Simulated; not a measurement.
# Structure of Cs₃O

Cs₃O in the hexagonal space group P6₃/mcm, a = 8.927 Å and c = 7.493 Å. The picture shows the structure after relaxing cell and atoms with PBE.

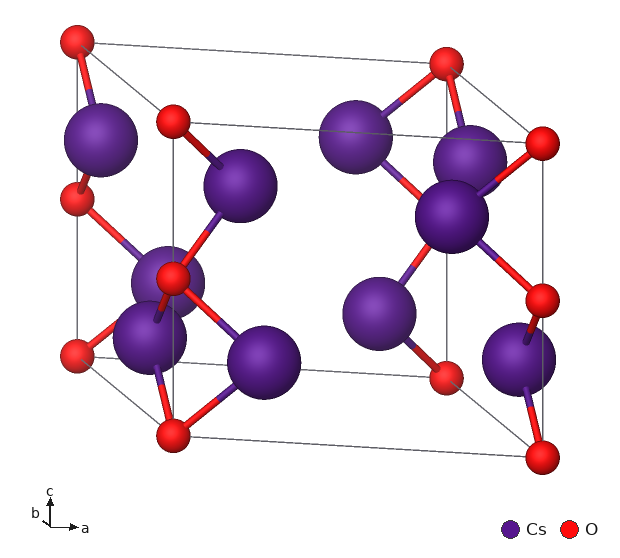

Thin lines mark the conventional cell.

Each Cs has two O neighbours, 2.88 Å away. Each O is bound to six Cs. The bonds drawn link the atoms into chains.

With 2 formula units in a cell of 517.1 Å³ the density is 2.66 g/cm³. The structure is taken as given: this run doesn't tell whether it is the form that the compound takes at room conditions.

Measured cost: 2.3 min on 1 thread of Arm Neoverse V1, shared host (cell relaxation, PBE, Cs3O, 8 atoms, k-mesh 5×5×5, cutoff 420 eV).
